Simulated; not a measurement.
**Geometry relaxation, with input and output: CH3OSSi (charge −1)**

The run: geometry relaxation of CH3OSSi, charge −1. Method and program: RKS PBE-D4/def2-SVPD.

Figures and captions count atoms from 1; the log counts them from 0 in places.

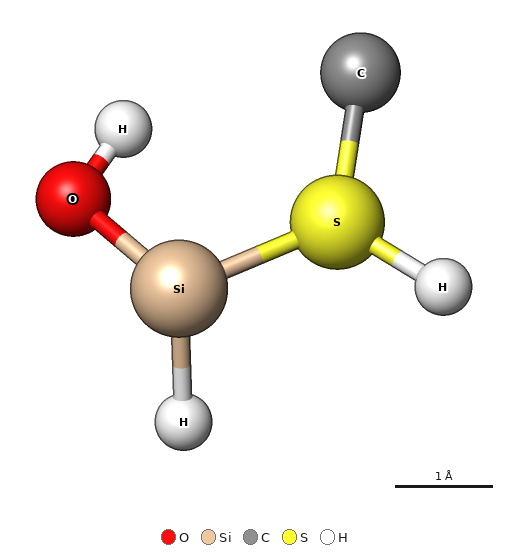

*The structure as given in the input (ball-and-stick view, seen at a tilt).*

Bond lengths as drawn: C–S 1.68 Å, H–O 0.97 Å, H–S 1.36 Å, H–Si 1.52 Å, O–Si 1.69 Å and S–Si 1.81 Å.

## The input
```yaml
crystal:
  periodic: [false, false, false]
  atoms:
    - {symbol: O, position_ang: [-1.046870, 1.059165, -0.972697]}
    - {symbol: Si, position_ang: [-0.094936, 0.967995, 0.419942]}
    - {symbol: C, position_ang: [0.944078, -1.504277, -1.088609]}
    - {symbol: S, position_ang: [0.745030, -0.637573, 0.336151]}
    - {symbol: H, position_ang: [-0.819204, 0.278993, -1.508682]}
    - {symbol: H, position_ang: [-1.035519, 0.815162, 1.602293]}
    - {symbol: H, position_ang: [1.443342, -1.062102, 1.423227]}
basis:
  gaussian: {orbitals: def2-SVPD}
total_charge: -1
hamiltonian: {xc: pbe, dispersion: d4}
relax: {f_tol: 0.03, max_steps: 250}
```

Run as:
```bash
dft run in.yaml --threads 2 --pin off --events-out ev --progress --plain --max-ram 4352MiB
```

## What the program printed
```
Functional definition: PBE
  name "PBE"
  cite "Perdew, Burke & Ernzerhof, Phys. Rev. Lett. 77, 3865 (1996) doi:10.1103/PhysRevLett.77.3865"
  parent pbe
  parameter kappa = 0.804
  parameter beta = 0.06672455060314922
  exchange = pbe_x(kappa = kappa, mu = beta*pi^2/3)
  correlation = pbe_c(beta = beta)
1044 factors; their error is unknown
mean field evaluation 1: about -21809.0153 eV, gradient 6.5e1 eV
mean field evaluation 2: about -21692.1046 eV, gradient 1.4e2 eV
mean field evaluation 4: about -21818.2603 eV, gradient 2.4e1 eV
mean field evaluation 8: about -21820.1870 eV, gradient 4.8e0 eV
mean field evaluation 16: about -21820.2408 eV, gradient 2.4e-2 eV
mean field -21820.24076065 eV, -801.8790576635 hartree, gradient 2.3e-5 eV, S^2 0.000000; 0 other end points of the search recorded, 0 dependent functions left out
the calculation of the forces begins
reference -21820.24081003 eV, -801.8790594781 hartree; 24, 24 occupied and 94, 94 virtual orbitals, 1044 factors
relax step   1: F+E_penalty+E_count = -21820.46465608 eV  Δ(F+E_penalty+E_count) = +0.000e0 eV  max|allowed force component| = 1.109e1 eV/Å  Δτ_max = 0.0000 Å  (34 SCF iters, accepted)
these checks for a lower state are left out or cut short: starts, cluster_reference, orbital_swaps, neighbouring_geometries, increment
1044 factors; their error is unknown
mean field -21822.37069027 eV, -801.9573311333 hartree, gradient 1.8e-5 eV, S^2 0.000000; 0 other end points of the search recorded, 0 dependent functions left out
[... from here on the field's lines of each further geometry are left out, up to the last ...]
relax step   2: F+E_penalty+E_count = -21822.58826669 eV  Δ(F+E_penalty+E_count) = -2.124e0 eV  max|allowed force component| = 3.312e0 eV/Å  Δτ_max = 0.1541 Å  (39 SCF iters, accepted)
relax step   3: F+E_penalty+E_count = -21822.98413103 eV  Δ(F+E_penalty+E_count) = -3.959e-1 eV  max|allowed force component| = 8.440e-1 eV/Å  Δτ_max = 0.1976 Å  (39 SCF iters, accepted)
relax step   4: F+E_penalty+E_count = -21823.07327393 eV  Δ(F+E_penalty+E_count) = -8.914e-2 eV  max|allowed force component| = 1.410e0 eV/Å  Δτ_max = 0.1893 Å  (39 SCF iters, accepted)
relax step   5: F+E_penalty+E_count = -21823.12037454 eV  Δ(F+E_penalty+E_count) = -4.710e-2 eV  max|allowed force component| = 8.404e-1 eV/Å  Δτ_max = 0.1066 Å  (32 SCF iters, accepted)
relax step   6: F+E_penalty+E_count = -21823.13886931 eV  Δ(F+E_penalty+E_count) = -1.849e-2 eV  max|allowed force component| = 8.341e-1 eV/Å  Δτ_max = 0.0778 Å  (39 SCF iters, accepted)
relax step   7: F+E_penalty+E_count = -21823.13612247 eV  Δ(F+E_penalty+E_count) = +2.747e-3 eV  max|allowed force component| = 3.984e-1 eV/Å  Δτ_max = 0.1225 Å  (39 SCF iters, rejected (line search))
relax step   8: F+E_penalty+E_count = -21823.16847219 eV  Δ(F+E_penalty+E_count) = -2.960e-2 eV  max|allowed force component| = 1.665e-1 eV/Å  Δτ_max = 0.0554 Å  (34 SCF iters, accepted)
relax step   9: F+E_penalty+E_count = -21823.16801199 eV  Δ(F+E_penalty+E_count) = +4.602e-4 eV  max|allowed force component| = 1.613e-1 eV/Å  Δτ_max = 0.0251 Å  (34 SCF iters, rejected (line search))
relax step  10: F+E_penalty+E_count = -21823.17058952 eV  Δ(F+E_penalty+E_count) = -2.117e-3 eV  max|allowed force component| = 8.105e-2 eV/Å  Δτ_max = 0.0122 Å  (34 SCF iters, accepted)
relax step  11: F+E_penalty+E_count = -21823.17037481 eV  Δ(F+E_penalty+E_count) = +2.147e-4 eV  max|allowed force component| = 2.017e-1 eV/Å  Δτ_max = 0.0497 Å  (33 SCF iters, rejected (line search))
relax step  12: F+E_penalty+E_count = -21823.17277561 eV  Δ(F+E_penalty+E_count) = -2.186e-3 eV  max|allowed force component| = 3.113e-2 eV/Å  Δτ_max = 0.0246 Å  (34 SCF iters, accepted)
relax step  13: F+E_penalty+E_count = -21823.17371980 eV  Δ(F+E_penalty+E_count) = -9.442e-4 eV  max|allowed force component| = 4.646e-2 eV/Å  Δτ_max = 0.0244 Å  (33 SCF iters, accepted)
relax step  14: F+E_penalty+E_count = -21823.17409158 eV  Δ(F+E_penalty+E_count) = -3.718e-4 eV  max|allowed force component| = 1.080e-1 eV/Å  Δτ_max = 0.0361 Å  (33 SCF iters, accepted)
relax step  15: F+E_penalty+E_count = -21823.17444112 eV  Δ(F+E_penalty+E_count) = -3.495e-4 eV  max|allowed force component| = 5.262e-2 eV/Å  Δτ_max = 0.0099 Å  (34 SCF iters, accepted)
relax step  16: F+E_penalty+E_count = -21823.17442360 eV  Δ(F+E_penalty+E_count) = +1.752e-5 eV  max|allowed force component| = 1.287e-2 eV/Å  Δτ_max = 0.0179 Å  (33 SCF iters, rejected (line search))
the calculation of the forces begins
reference -21822.96202010 eV, -801.9790621038 hartree; 24, 24 occupied and 94, 94 virtual orbitals, 1044 factors
relax step  17: F+E_penalty+E_count = -21823.17453821 eV  Δ(F+E_penalty+E_count) = -9.709e-5 eV  max|allowed force component| = 2.401e-2 eV/Å  Δτ_max = 0.0074 Å  (34 SCF iters, accepted)
1044 factors; their error is unknown
mean field evaluation 160: about -21822.9620 eV, gradient 2.1e-4 eV
```

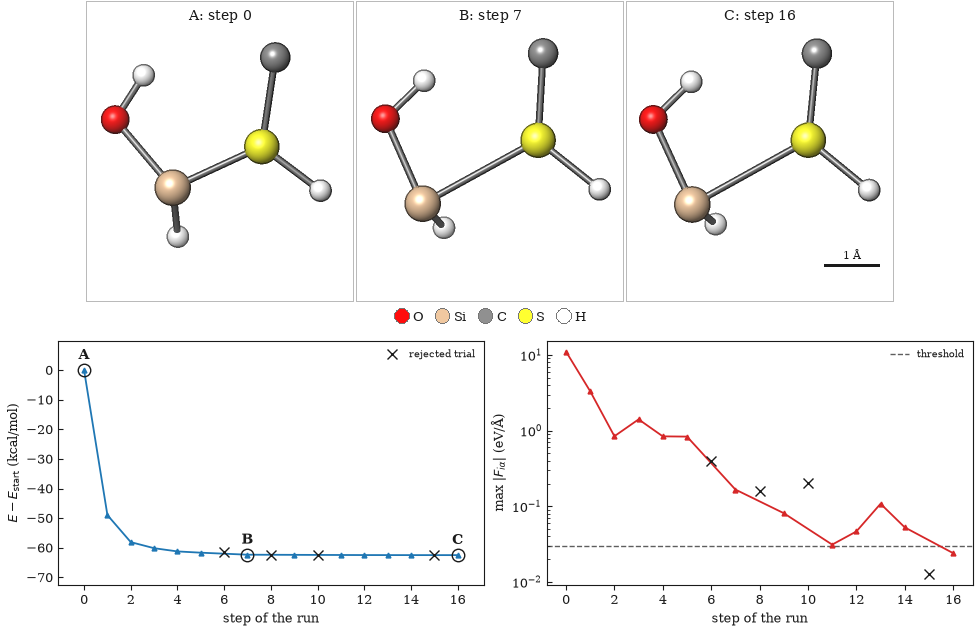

*Frames of the relaxation (ball-and-stick view, seen at a tilt) above the curves, on which the letters mark them (the first geometry is step 0 here and step 1 in the log).*

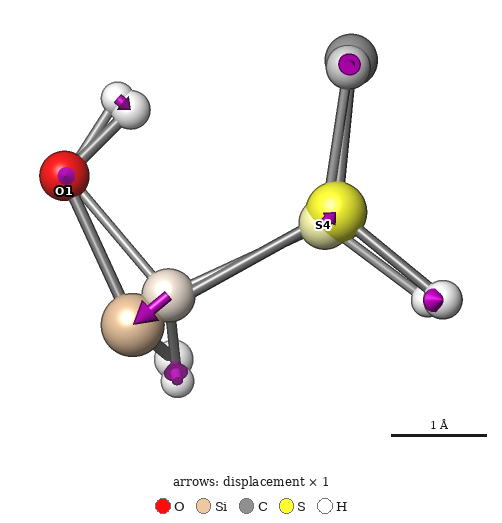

*Start (faint) and end (solid) with the displacements as pink arrows, at true length (ball-and-stick view, seen at a tilt). The two geometries are laid on each other by the best rigid fit.*

After 16 geometry steps the energy has fallen by 62.5 kcal/mol. Largest force component: 11 eV/Å at the start, 0.024 eV/Å at the end. The line search rejected the trial steps at points 6, 8, 10, 15 (counted from 0) and went back. Si2 moves most after the best rigid fit: 0.49 Å. Largest moves by element: Si 0.49 Å, H 0.33 Å, C 0.29 Å, O 0.18 Å, S 0.17 Å. Among the contacts that change: Si2–S4 1.814 → 2.452 Å, S4–H7 1.360 → 1.497 Å, C3–S4 1.680 → 1.608 Å, Si2–H6 1.519 → 1.578 Å. Among the angles that change: O1–Si2–S4 105.7° → 86.0°, S4–Si2–H6 103.5° → 85.1°, Si2–S4–H7 118.5° → 111.6°. (Atoms are counted from 1 in the order of the input.)

```
mean field -21822.96197102 eV, -801.9790603000 hartree, gradient 1.9e-5 eV, S^2 0.000000; 1 other end points of the search recorded, 0 dependent functions left out
the calculation of the forces begins
reference -21822.96202010 eV, -801.9790621038 hartree; 24, 24 occupied and 94, 94 virtual orbitals, 1044 factors
Total energy: -21823.17458729 eV, -801.9868738040 hartree
Atom 0 at    -0.910129     1.157634    -1.038452 Å, force     0.004882    -0.005332    -0.000718 eV/Å
Atom 1 at    -0.237041     1.417423     0.546464 Å, force    -0.001065    -0.003341     0.002272 eV/Å
Atom 2 at     0.703785    -1.680257    -1.057374 Å, force     0.002823     0.009233     0.013607 eV/Å
Atom 3 at     0.825059    -0.774431     0.265549 Å, force    -0.000170    -0.005263    -0.024009 eV/Å
Atom 4 at    -0.732930     0.230458    -1.351749 Å, force    -0.007189     0.003223     0.000205 eV/Å
Atom 5 at    -1.273756     0.648583     1.454496 Å, force    -0.001132     0.004252     0.000984 eV/Å
Atom 6 at     1.760934    -1.082047     1.392690 Å, force     0.001849    -0.002772     0.007659 eV/Å
Dipole moment:     0.059953     0.128870     0.400903 e Å
```

## Trajectory as extended XYZ (Å, eV, eV/Å), 17 frames, from step=1 to step=17
```
7
Properties=species:S:1:pos:R:3:forces:R:3 step=1 energy=-21820.46466
O    -1.0469    1.0592   -0.9727   -0.7652   0.3296  -0.3762
Si   -0.0949    0.9680    0.4199   -3.9713  10.8784   1.8326
C     0.9441   -1.5043   -1.0886   -0.3447   0.7238   0.7421
S     0.7450   -0.6376    0.3362    4.3767 -11.0938  -3.9895
H    -0.8192    0.2790   -1.5087    0.2042  -0.6973  -0.5292
H    -1.0355    0.8152    1.6023   -0.3539  -0.2123   0.1882
H     1.4433   -1.0621    1.4232    0.8542   0.0716   2.1318
7
Properties=species:S:1:pos:R:3:forces:R:3 step=2 energy=-21822.58827
O    -1.0918    1.0708   -0.9558   -0.2158  -0.3828  -0.5565
Si   -0.1180    1.1174    0.4499   -0.3313   3.3118   1.1028
C     0.9603   -1.5796   -1.1448   -0.2538   0.5716   0.9770
S     0.7481   -0.7798    0.2998    0.5930  -3.2800  -2.3505
H    -0.7740    0.2967   -1.4867   -0.0490  -0.0705  -0.1009
H    -1.1190    0.8489    1.5933   -0.1691  -0.2951   0.0780
H     1.5304   -1.0571    1.4560    0.4259   0.1450   0.8501
7
Properties=species:S:1:pos:R:3:forces:R:3 step=3 energy=-21822.98413
O    -1.0589    1.0108   -0.9338    0.1437   0.1855  -0.3571
Si   -0.0870    1.3059    0.5004   -0.8234   0.0373  -0.0157
C     0.9012   -1.5940   -1.1931   -0.2361   0.2500   0.6575
S     0.6366   -0.8482    0.2397    0.8440  -0.5949  -0.3708
H    -0.6543    0.2371   -1.4240   -0.2149   0.2518   0.1507
H    -1.1239    0.7571    1.5821    0.1800   0.2156  -0.0541
H     1.5223   -0.9515    1.4404    0.1066  -0.3453  -0.0106
7
Properties=species:S:1:pos:R:3:forces:R:3 step=4 energy=-21823.07327
O    -1.0001    1.1607   -1.0332    0.6939  -1.4105   0.0933
Si   -0.1354    1.3042    0.5171   -0.6466   0.3093  -0.2099
C     0.8586   -1.6320   -1.1425   -0.1301   0.1803   0.4660
S     0.7302   -0.8452    0.2747    0.2751  -0.4209  -0.4991
H    -0.7651    0.2217   -1.3952   -0.3137   1.3165   0.4049
H    -1.2183    0.7312    1.5433    0.1626   0.0754  -0.1963
H     1.6659   -1.0233    1.4475   -0.0412  -0.0502  -0.0589
7
Properties=species:S:1:pos:R:3:forces:R:3 step=5 energy=-21823.12037
O    -1.0106    1.1183   -1.0095    0.6302  -0.8404  -0.1158
Si   -0.1669    1.3262    0.5265   -0.4715   0.2570  -0.0862
C     0.7691   -1.6435   -1.1088   -0.0063  -0.0484  -0.0744
S     0.7433   -0.8163    0.2686    0.2162  -0.1781   0.0618
H    -0.6627    0.2458   -1.4128   -0.4399   0.7936   0.3546
H    -1.2347    0.7124    1.5301    0.1191   0.0681  -0.0917
H     1.6984   -1.0255    1.4176   -0.0479  -0.0517  -0.0483
7
Properties=species:S:1:pos:R:3:forces:R:3 step=6 energy=-21823.13887
O    -0.9461    1.1227   -1.0263    0.3895  -0.8341  -0.1206
Si   -0.2058    1.3596    0.5423   -0.1816   0.3497  -0.0709
C     0.6999   -1.6214   -1.0901   -0.0100  -0.2306  -0.4038
S     0.7774   -0.7791    0.2631    0.1938  -0.0326   0.4709
H    -0.6542    0.1967   -1.3532   -0.3439   0.7854   0.1818
H    -1.2780    0.6998    1.4889    0.0242  -0.0431   0.0092
H     1.7428   -1.0610    1.3868   -0.0719   0.0053  -0.0666
7
Properties=species:S:1:pos:R:3:forces:R:3 step=7 energy=-21823.13612 accepted=F
O    -0.9337    1.0649   -1.0349   -0.1243   0.2875   0.0589
Si   -0.2571    1.4680    0.5170   -0.0274  -0.3984  -0.1300
C     0.7238   -1.5380   -1.1263    0.0698  -0.1174   0.2431
S     0.7973   -0.7936    0.3047   -0.0362   0.2420  -0.2330
H    -0.6981    0.1574   -1.3811    0.1618  -0.0304   0.2261
H    -1.2315    0.7139    1.5169   -0.0487   0.0871  -0.0709
H     1.7352   -1.1553    1.4152    0.0050  -0.0705  -0.0943
7
Properties=species:S:1:pos:R:3:forces:R:3 step=8 energy=-21823.16847
O    -0.9384    1.0991   -1.0221    0.0006  -0.1244  -0.1590
Si   -0.2310    1.4079    0.5325    0.0158   0.0487   0.0519
C     0.7163   -1.6043   -1.1013    0.0120  -0.1033  -0.0765
S     0.7958   -0.7816    0.2752    0.0528   0.0491   0.1104
H    -0.6795    0.1899   -1.3598   -0.0482   0.1665   0.1003
H    -1.2669    0.7095    1.4940   -0.0172  -0.0216   0.0094
H     1.7396   -1.1031    1.3931   -0.0159  -0.0151  -0.0365
7
Properties=species:S:1:pos:R:3:forces:R:3 step=9 energy=-21823.16801 accepted=F
O    -0.9377    1.1030   -1.0260   -0.0023  -0.0405  -0.0863
Si   -0.2386    1.4181    0.5327   -0.0033   0.0774   0.0434
C     0.7249   -1.6127   -1.0850   -0.0609  -0.0613  -0.1419
S     0.7950   -0.7705    0.2792    0.1613  -0.1109   0.0943
H    -0.6832    0.1925   -1.3556   -0.0260   0.0725   0.0499
H    -1.2707    0.7080    1.4894   -0.0209  -0.0178   0.0098
H     1.7463   -1.1209    1.3769   -0.0479   0.0806   0.0308
7
Properties=species:S:1:pos:R:3:forces:R:3 step=10 energy=-21823.17059
O    -0.9379    1.1035   -1.0252   -0.0067  -0.0360  -0.0811
Si   -0.2353    1.4143    0.5335    0.0097   0.0223   0.0276
C     0.7205   -1.6148   -1.0968    0.0008  -0.0635  -0.0405
S     0.8011   -0.7800    0.2739    0.0393   0.0250   0.0548
H    -0.6843    0.1944   -1.3577   -0.0252   0.0738   0.0567
H    -1.2686    0.7073    1.4937   -0.0102  -0.0185  -0.0051
H     1.7405   -1.1073    1.3902   -0.0076  -0.0030  -0.0124
7
Properties=species:S:1:pos:R:3:forces:R:3 step=11 energy=-21823.17038 accepted=F
O    -0.9203    1.1318   -1.0233    0.0671  -0.0447  -0.0764
Si   -0.2230    1.4241    0.5485   -0.2017  -0.1419  -0.0489
C     0.7133   -1.6572   -1.0759   -0.0040   0.0331   0.0582
S     0.8209   -0.7725    0.2650    0.0141  -0.0531  -0.0368
H    -0.7184    0.2082   -1.3488   -0.0102   0.1541   0.0910
H    -1.2874    0.6764    1.4595    0.1191   0.0620   0.0039
H     1.7508   -1.0934    1.3865    0.0156  -0.0095   0.0090
7
Properties=species:S:1:pos:R:3:forces:R:3 step=12 energy=-21823.17278
O    -0.9312    1.1207   -1.0318    0.0073  -0.0104  -0.0059
Si   -0.2380    1.4179    0.5366   -0.0034   0.0111   0.0121
C     0.7183   -1.6366   -1.0854    0.0016  -0.0121   0.0177
S     0.8132   -0.7774    0.2713   -0.0058  -0.0035  -0.0311
H    -0.7001    0.2052   -1.3547   -0.0123   0.0237   0.0209
H    -1.2722    0.6924    1.4852    0.0057  -0.0118  -0.0233
H     1.7460   -1.1048    1.3904    0.0068   0.0030   0.0096
7
Properties=species:S:1:pos:R:3:forces:R:3 step=13 energy=-21823.17372
O    -0.9225    1.1341   -1.0342    0.0047   0.0121   0.0020
Si   -0.2386    1.4236    0.5405   -0.0148  -0.0284  -0.0010
C     0.7134   -1.6563   -1.0760   -0.0061   0.0267   0.0465
S     0.8161   -0.7735    0.2658    0.0218  -0.0247  -0.0364
H    -0.7093    0.2123   -1.3472   -0.0153   0.0082  -0.0071
H    -1.2692    0.6717    1.4727    0.0062   0.0082  -0.0113
H     1.7460   -1.0946    1.3901    0.0036  -0.0022   0.0074
7
Properties=species:S:1:pos:R:3:forces:R:3 step=14 energy=-21823.17409
O    -0.9123    1.1625   -1.0392    0.0413  -0.1080  -0.0198
Si   -0.2357    1.4172    0.5452   -0.0242   0.0170   0.0266
C     0.7031   -1.6837   -1.0549    0.0104   0.0450   0.0577
S     0.8338   -0.7708    0.2645   -0.0374  -0.0538  -0.0871
H    -0.7381    0.2316   -1.3499   -0.0217   0.0832   0.0156
H    -1.2761    0.6467    1.4507    0.0229   0.0078  -0.0056
H     1.7612   -1.0861    1.3953    0.0088   0.0087   0.0127
7
Properties=species:S:1:pos:R:3:forces:R:3 step=15 energy=-21823.17444
O    -0.9096    1.1558   -1.0394    0.0094  -0.0305   0.0054
Si   -0.2367    1.4189    0.5452   -0.0106   0.0024   0.0071
C     0.7060   -1.6763   -1.0609    0.0030   0.0276   0.0443
S     0.8274   -0.7721    0.2644   -0.0108  -0.0323  -0.0526
H    -0.7343    0.2254   -1.3465   -0.0070   0.0271  -0.0077
H    -1.2741    0.6516    1.4554    0.0086   0.0050  -0.0058
H     1.7573   -1.0860    1.3934    0.0074   0.0007   0.0093
7
Properties=species:S:1:pos:R:3:forces:R:3 step=16 energy=-21823.17442 accepted=F
O    -0.9028    1.1616   -1.0388   -0.0023  -0.0116  -0.0019
Si   -0.2375    1.4139    0.5508    0.0071   0.0026  -0.0075
C     0.7016   -1.6841   -1.0549    0.0026  -0.0025  -0.0015
S     0.8237   -0.7793    0.2680   -0.0015   0.0129  -0.0029
H    -0.7366    0.2325   -1.3519   -0.0035   0.0109   0.0073
H    -1.2850    0.6513    1.4509    0.0006  -0.0059   0.0005
H     1.7725   -1.0785    1.3876   -0.0029  -0.0064   0.0060
7
Properties=species:S:1:pos:R:3:forces:R:3 step=17 energy=-21823.17454
O    -0.9101    1.1576   -1.0385    0.0049  -0.0053  -0.0007
Si   -0.2370    1.4174    0.5465   -0.0011  -0.0033   0.0023
C     0.7038   -1.6803   -1.0574    0.0028   0.0092   0.0136
S     0.8251   -0.7744    0.2655   -0.0002  -0.0053  -0.0240
H    -0.7329    0.2305   -1.3517   -0.0072   0.0032   0.0002
H    -1.2738    0.6486    1.4545   -0.0011   0.0043   0.0010
H     1.7609   -1.0820    1.3927    0.0018  -0.0028   0.0077
```

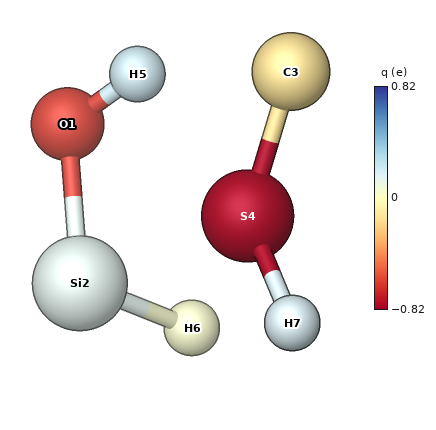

*Mulliken charges, as the colour of each atom (ball-and-stick view, seen at a tilt; atoms are numbered from 1 in the order of the input).*

By element: O −0.64, Si +0.14, C −0.13, S −0.78 and H +0.03 to +0.22 e.

## Results in brief

| quantity | value |
| --- | --- |
| outcome | converged |
| total energy | −21823.1746 eV |
| mean-field energy | −21822.9620 eV |
| dispersion energy | −0.2126 eV |
| SCF solution under orbital rotations | stable |
| largest force (length of the vector) at the end | 0.025 eV/Å |
| hardware | 2 threads of Intel Xeon @ 2.50GHz, 11 GiB of memory available, shared host |
| wall time | 56 s (CPU time 1.8 min) |
| peak memory | 0.18 GiB |
